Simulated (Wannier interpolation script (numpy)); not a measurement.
# TaRu: spin Hall effect against filling

TaRu (space group Pm3̄m, No. 221), with a = 3.187 Å. The run is a PBE calculation with spin–orbit coupling in the unnamed code; Wannier functions (4 × 4 × 4 k-points) carry it to the 64 × 64 × 64 points of the sum, with Fermi occupations at 200 K. σ^z_xy is the flow along x of spin along z, driven by a field along y. Values are in (ħ/e) S/cm and double in the other common unit, ħ/2e. In this cubic crystal one number holds for every such set of perpendicular axes, up to the sign.

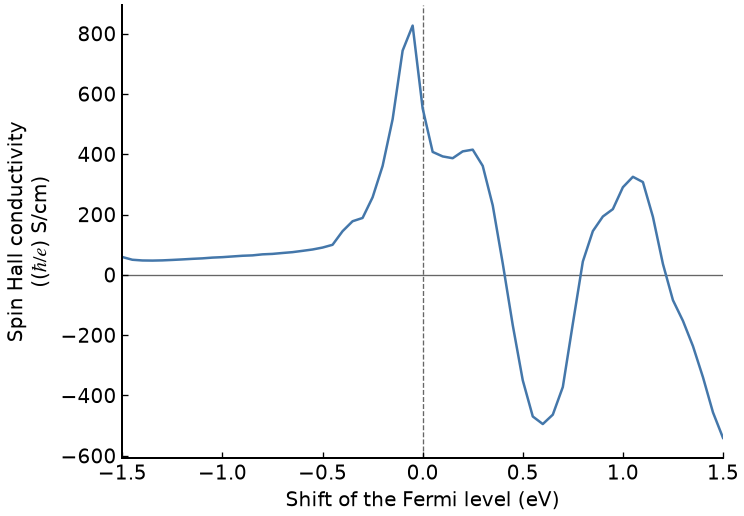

At the Fermi level the spin Hall conductivity is 552 (ħ/e) S/cm. It is sensitive to the filling: within 0.1 eV to either side it ranges from 393 to 827 (ħ/e) S/cm. The curve crosses zero at about +0.40, +0.80 and +1.20 eV. Other potentials or Wannier functions can move such values by a tenth or more. Small kinks in the curve can come from the finite mesh. The bands are held fixed while the Fermi level moves. This is the intrinsic part alone; skew scattering and side jump are left out. Whether TaRu has this structure at room temperature isn't tested here.

The run (Wannier interpolation script, sums over meshes up to 64×64×64, PBE, spin-orbit, TaRu, 2 atoms, k-mesh 4×4×4, cutoff 910 eV) took 83 s on 2 threads of Arm Neoverse N1, shared host. The earlier runs whose files it reads are not counted.
